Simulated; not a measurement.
**Atomic calculation, with input and output: Ir²⁺**

System: Ir²⁺ (Z = 77, 75 electrons) in the configuration [Xe] 4f14 5d7 (high spin).
Method: non-relativistic Kohn-Sham, PBE, spin-polarised, spherical densities, point nucleus (the in-house radial solver).

## Input file
```
Z 77
configuration [Xe] 4f14 5d7
relativity non-relativistic
functional pbe,pbe
spin polarised
nucleus point
```

Energies in input and log are in hartree, lengths in bohr.

Hardware: 1 CPU thread, shared host.

## The program's output
```
1s      1   1.0000       -2546.19697023
2s      1   1.0000        -422.99954359
2p      1   3.0000        -406.23111910
3s      1   1.0000         -98.57961271
3p      1   3.0000         -90.72775178
3d      1   5.0000         -76.08559625
4s      1   1.0000         -20.93970896
4p      1   3.0000         -17.59418265
4d      1   5.0000         -11.46497110
4f      1   7.0000          -3.33174122
5s      1   1.0000          -3.53576315
5p      1   3.0000          -2.51293673
5d      1   5.0000          -0.95542889
1s      2   1.0000       -2546.19704765
2s      2   1.0000        -422.99156531
2p      2   3.0000        -406.22509158
3s      2   1.0000         -98.57667267
3p      2   3.0000         -90.72471300
3d      2   5.0000         -76.08034392
4s      2   1.0000         -20.93375767
4p      2   3.0000         -17.58783307
4d      2   5.0000         -11.45721392
4f      2   7.0000          -3.32036212
5s      2   1.0000          -3.47246621
5p      2   3.0000          -2.44347002
5d      2   2.0000          -0.88108523
Etot -16808.964944430678
Ekin 16804.803946499414
Encl -39982.10601872129
Eh 6695.449605585172
Exc -327.11247779396797
err 1.058325018533881e-08
it 15
```

## Orbitals

| orbital | occupation | energy (eV) | ⟨r⟩ (bohr) | outer maximum (bohr) |
| --- | --- | --- | --- | --- |
| 1s down | 1 | −69285.6 | 0.01967 | 0.0130 |
| 1s up | 1 | −69285.5 | 0.01967 | 0.0130 |
| 2s up | 1 | −11510.4 | 0.08293 | 0.0710 |
| 2s down | 1 | −11510.2 | 0.08293 | 0.0710 |
| 2p up | 3 | −11054.1 | 0.07011 | 0.0551 |
| 2p down | 3 | −11053.9 | 0.07011 | 0.0551 |
| 3s up | 1 | −2682.5 | 0.2098 | 0.194 |
| 3s down | 1 | −2682.4 | 0.2098 | 0.194 |
| 3p up | 3 | −2468.8 | 0.2001 | 0.183 |
| 3p down | 3 | −2468.7 | 0.2001 | 0.183 |
| 3d up | 5 | −2070.4 | 0.1750 | 0.144 |
| 3d down | 5 | −2070.3 | 0.1750 | 0.144 |
| 4s up | 1 | −569.799 | 0.4644 | 0.435 |
| 4s down | 1 | −569.637 | 0.4644 | 0.435 |
| 4p up | 3 | −478.762 | 0.4697 | 0.435 |
| 4p down | 3 | −478.589 | 0.4696 | 0.435 |
| 4d up | 5 | −311.978 | 0.4809 | 0.429 |
| 4d down | 5 | −311.767 | 0.4807 | 0.429 |
| 5s up | 1 | −96.213 | 1.080 | 0.981 |
| 5s down | 1 | −94.491 | 1.076 | 0.977 |
| 4f up | 7 | −90.661 | 0.5220 | 0.389 |
| 4f down | 7 | −90.352 | 0.5206 | 0.389 |
| 5p up | 3 | −68.380 | 1.180 | 1.05 |
| 5p down | 3 | −66.490 | 1.176 | 1.04 |
| 5d up | 5 | −25.999 | 1.589 | 1.28 |
| 5d down | 2 | −23.976 | 1.606 | 1.28 |

## Slater integrals of the outer shells (hartree)

```
 integral   value
F0(5d,5d)  0.5699
F2(5d,5d)  0.2957
F4(5d,5d)  0.1955
F0(5d,5p)  0.6448
F2(5d,5p)  0.3231
G1(5d,5p)  0.3957
G3(5d,5p)  0.2445
F0(5d,4f)  0.7407
```

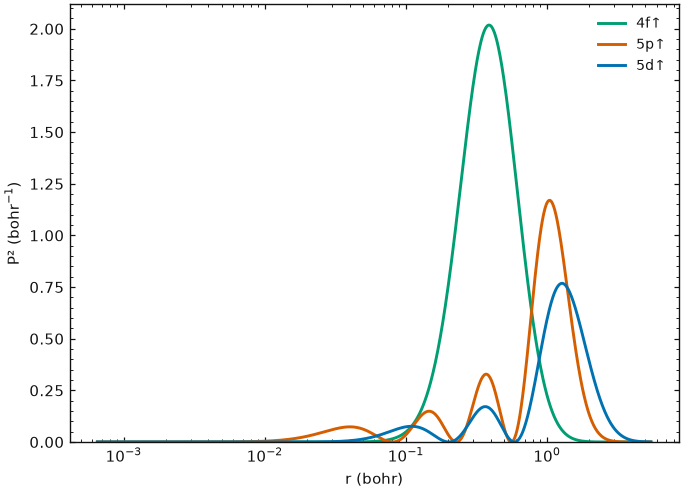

**Figure 1.** The radial probability densities P² of 4f up, 5d up and 5p up. 4f up: outer maximum at 0.389 bohr, ⟨r⟩ = 0.522 bohr, 0 nodes, eigenvalue −90.7 eV; 5p up: outer maximum at 1.05 bohr, ⟨r⟩ = 1.18 bohr, 3 nodes, eigenvalue −68.4 eV; 5d up: outer maximum at 1.28 bohr, ⟨r⟩ = 1.59 bohr, 2 nodes, eigenvalue −26.0 eV.

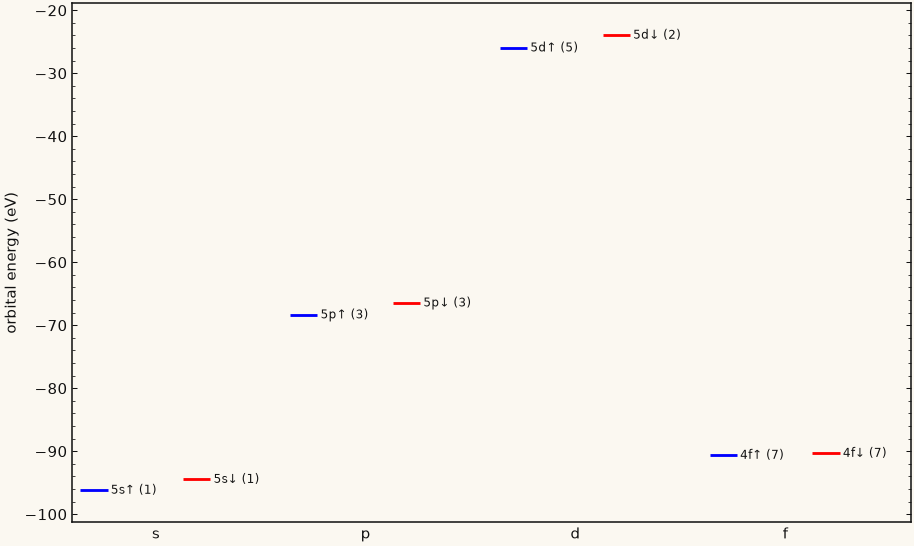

**Figure 2.** The outer levels are drawn by angular momentum (occupations in brackets, up spins at the left of each column and down spins at the right). The highest occupied level is 5d down at −24.0 eV. The highest 4 occupied levels, from the top down, are 5d down (−24.0 eV), 5d up (−26.0 eV), 5p down (−66.5 eV), 5p up (−68.4 eV). The largest exchange splitting (down less up) among the shells drawn in both spins is that of 5d, 2.02 eV.

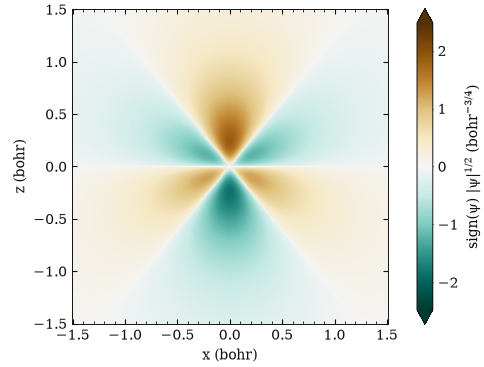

**Figure 3.** The 4f(z³) orbital of down spin. In the xz plane through the nucleus, the colour gives the signed square root of ψ. The radial function comes from the spherical calculation and is multiplied by a real spherical harmonic; the overall sign is chosen so that the largest lobe of P(r) is positive. It has the nodal plane xy and two cones about z and no radial node. The maximum of P² lies at 0.389 bohr, ⟨r⟩ = 0.521 bohr, 90 % of the charge lies within 0.839 bohr, and the eigenvalue is −90.4 eV, with 7 electrons in the shell for this spin.

## Summary

| quantity | value |
| --- | --- |
| outcome | converged |
| total energy | −16808.9649 hartree |
| kinetic energy | 16804.8039 hartree |
| electron–nucleus energy | −39982.1060 hartree |
| Hartree energy | 6695.4496 hartree |
| exchange–correlation energy | −327.112478 hartree |
| radius at density 0.001 e/bohr³ | 3.56 bohr |
| SCF iterations | 15 |

## Remarks

Relativity is left out, which matters for an atom this heavy.

Timing: the run behind this took 0.3 s on one thread (processor not recorded).
